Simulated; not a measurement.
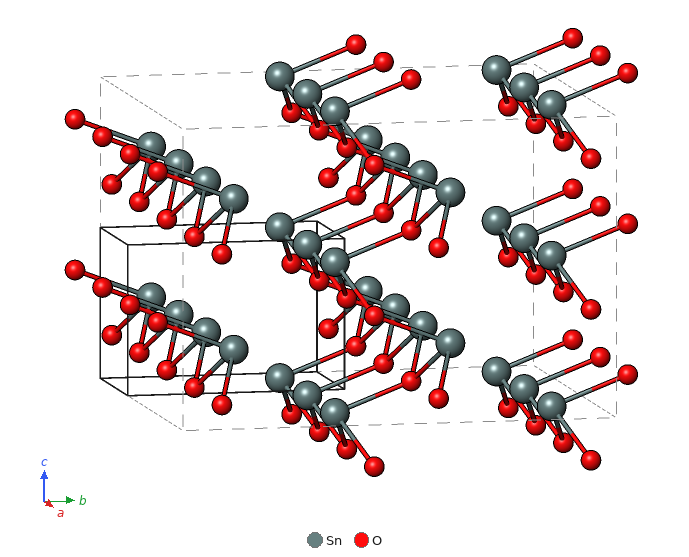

The crystal in a ball-and-stick representation, seen slightly off an axis. The solid box is one conventional unit cell, and 3×2×2 cells are shown. A few atoms beyond the faces are included.

SnO, space group Pmn2_1 (No. 31), a = 3.35 Å, b = 5.71 Å, c = 3.92 Å, α = 90.00°, β = 90.00°, γ = 90.00°.

Setup: DFT PBE+D3(BJ), spin-orbit coupling, plane waves, PAW; wavefunction cutoff 420 eV, an 8×6×6 sampling of the Brillouin zone, Gaussian smearing of 0.02 eV, no moments seeded, so the run stays non-magnetic, spinor wavefunctions.

What is the band gap, if any?

Answer. A semiconductor at this level, with a gap of 1.24 eV on the k-mesh (the true edges may lie between mesh points, so the gap can be somewhat smaller).

Origin of the cell: a structure listed in the Materials Project. Earlier steps of the study may have refined or changed the cell and positions. It was run through an electronic-structure code as a DFT input.

Time and hardware: the run behind this (4 atoms in its input, 2 SCF iterations) took 2.4 min of wall time on one thread of Intel Xeon at 2.5 GHz (Skylake/Cascade Lake), with a peak memory of 0.73 GiB. The host was shared with other jobs. The program was a development build.
